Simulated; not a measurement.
# C$_{2}$H$_{8}$OSi: single-point calculation

The run: single-point calculation of C$_{2}$H$_{8}$OSi (Si(OEt)H3). Method and program: RKS revPBE0-d4/6-31G.

Some settings of this run were made unusual or wrong on purpose. The geometry comes from this level: r2SCAN-D4/def2-SVP.

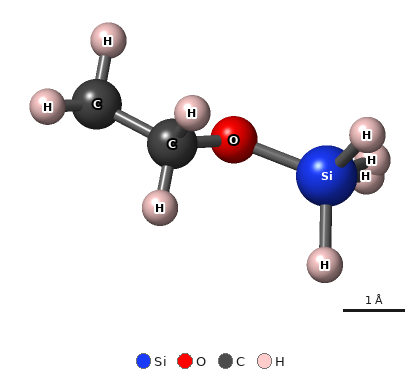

Figure 1. The structure (ball-and-stick view, seen at a tilt). Bond lengths as drawn: C–C 1.51 Å, C–H 1.10 to 1.11 Å, C–O 1.42 Å, H–H 0.30 Å, H–Si 1.49 to 1.50 Å and O–Si 1.67 Å.

Input:
```yaml
crystal:
  periodic: [false, false, false]
  atoms:
    - {symbol: Si, position_ang: [0.843537, -0.086638, -1.901242]}
    - {symbol: O, position_ang: [0.675202, -0.036750, -0.244992]}
    - {symbol: C, position_ang: [-0.584422, 0.051249, 0.402889]}
    - {symbol: C, position_ang: [-0.371399, 0.051661, 1.900330]}
    - {symbol: H, position_ang: [-1.111435, 0.975692, 0.089687]}
    - {symbol: H, position_ang: [-1.227822, -0.802640, 0.107094]}
    - {symbol: H, position_ang: [-1.333649, 0.121185, 2.430872]}
    - {symbol: H, position_ang: [0.137564, -0.872290, 2.214315]}
    - {symbol: H, position_ang: [2.301565, 0.125687, -2.176596]}
    - {symbol: H, position_ang: [2.301565, -0.174313, -2.176596]}
    - {symbol: H, position_ang: [0.274450, 1.143044, -2.539686]}
    - {symbol: H, position_ang: [0.140086, -1.275894, -2.479469]}
basis:
  gaussian: {orbitals: 6-31G, fitting: {mean_field: cc-pVTZ-jkfit}}
hamiltonian: {xc: {name: revPBE0}, dispersion: d4}
accuracy: high
scf: {omitted_lower_state_checks: [starts]}
output: {forces: true}
```

Launched with:
```bash
dft run in.yaml --threads 4 --pin off --events-out ev --progress --plain --max-ram 3916MiB
```

The program's output:
```
Functional definition: revPBE0
  name "revPBE0"
  cite "Zhang & Yang, Phys. Rev. Lett. 80, 890 (1998) doi:10.1103/PhysRevLett.80.890"
  cite "Adamo & Barone, J. Chem. Phys. 110, 6158 (1999) doi:10.1063/1.478522"
  cite "Perdew, Burke & Ernzerhof, Phys. Rev. Lett. 77, 3865 (1996) doi:10.1103/PhysRevLett.77.3865"
  parameter a = 0.25
  parameter kappa = 1.245
  parameter beta = 0.06672455060314922
  exchange = (1 - a)*pbe_x(kappa = kappa, mu = beta*pi^2/3) + a*exact_x
  correlation = pbe_c(beta = beta)
these checks for a lower state are left out or cut short: starts
598 factors; integrals over basis functions are off by at most 2.1e-3 eV
mean field evaluation 1: about -12089.7199 eV, gradient 6.0e1 eV
mean field evaluation 2: about -11962.5779 eV, gradient 2.0e2 eV
mean field evaluation 4: about -12097.5038 eV, gradient 2.4e1 eV
mean field evaluation 8: about -12100.2465 eV, gradient 2.2e0 eV
mean field evaluation 16: about -12100.2639 eV, gradient 1.3e-3 eV
mean field -12100.26392548 eV, -444.6764974080 hartree, gradient 3.5e-8 eV, S^2 0.000000; 0 other end points of the search recorded, 0 dependent functions left out
the calculation of the forces begins
reference -12100.26392903 eV, -444.6764975385 hartree; 21, 21 occupied and 35, 35 virtual orbitals, 598 factors
Total energy: -12100.73808762 eV, -444.6939225452 hartree
Atom 0 at     0.843537    -0.086638    -1.901242 Å, force    -9.270798    -0.811214    -0.723655 eV/Å
Atom 1 at     0.675202    -0.036750    -0.244992 Å, force     2.774739     0.137923     0.211412 eV/Å
Atom 2 at    -0.584422     0.051249     0.402889 Å, force    -1.408832     1.077472     1.895306 eV/Å
Atom 3 at    -0.371399     0.051661     1.900330 Å, force    -0.219732    -0.770840    -0.723303 eV/Å
Atom 4 at    -1.111435     0.975692     0.089687 Å, force     0.219151    -0.350380     0.022895 eV/Å
Atom 5 at    -1.227822    -0.802640     0.107094 Å, force    -0.043005    -0.432889    -0.793293 eV/Å
Atom 6 at    -1.333649     0.121185     2.430872 Å, force     0.142250     0.425629     0.062015 eV/Å
Atom 7 at     0.137564    -0.872290     2.214315 Å, force     0.129537     0.149047     0.099433 eV/Å
Atom 8 at     2.301565     0.125687    -2.176596 Å, force     3.585657   117.231494     0.200299 eV/Å
Atom 9 at     2.301565    -0.174313    -2.176596 Å, force     3.288546  -116.487606    -0.168067 eV/Å
Atom 10 at     0.274450     1.143044    -2.539686 Å, force     0.633341     0.209237    -0.125637 eV/Å
Atom 11 at     0.140086    -1.275894    -2.479469 Å, force     0.169145    -0.377872     0.042595 eV/Å
Dipole moment:     0.600191    -0.131362    -1.467830 e Å
Checks for a lower state left out: starts
```

Outcome:

```csv
quantity,value
outcome,converged
total energy,−12100.7381 eV
mean-field energy,−12100.2639 eV
dispersion energy,−0.4742 eV
SCF solution under orbital rotations,stable
largest force (length of the vector),117.286 eV/Å
dipole moment,7.64 D
hardware,"4 threads of Intel Xeon @ 2.50GHz, 180 GiB of memory available, shared host"
wall time,2.3 s (CPU time 7.6 s)
peak memory,0.15 GiB
```

What went wrong:

This input holds a deliberate fault: two atoms are placed far too close. The program still converged, but the numbers can't be taken as results for the intended system.
